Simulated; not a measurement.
# Counting the atoms in a cell of HfTc

HfTc in the cubic space group Pm3̄m, a = 3.227 Å. This is the relaxed structure, by PBEsol.

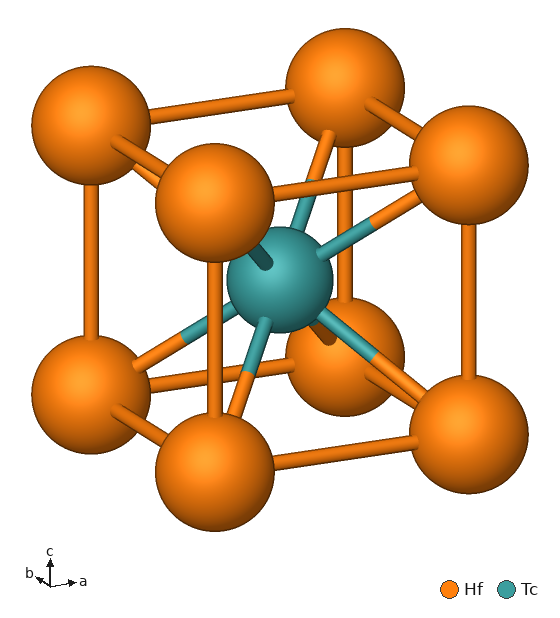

The picture shows more atoms than one cell owns: a corner is shared by eight cells, an edge by four and a face by two. That gives:

| element | place | drawn | share of each | atoms |
| --- | --- | --- | --- | --- |
| Hf | at a corner | 8 | 1/8 | 1 |
| Tc | inside | 1 | 1 | 1 |

So the cell holds 1 Hf and 1 Tc, which is one formula unit of HfTc.

Its volume is 33.60 Å³ and the atoms in it weigh 276.40 u, so the density is 276.40 × 1.6605 / 33.60 = 13.66 g/cm³.

Measured cost: 11 s on 4 threads of Arm Neoverse V1, shared host (cell relaxation, PBEsol, HfTc, 2 atoms, k-mesh 16×16×16, cutoff 500 eV).
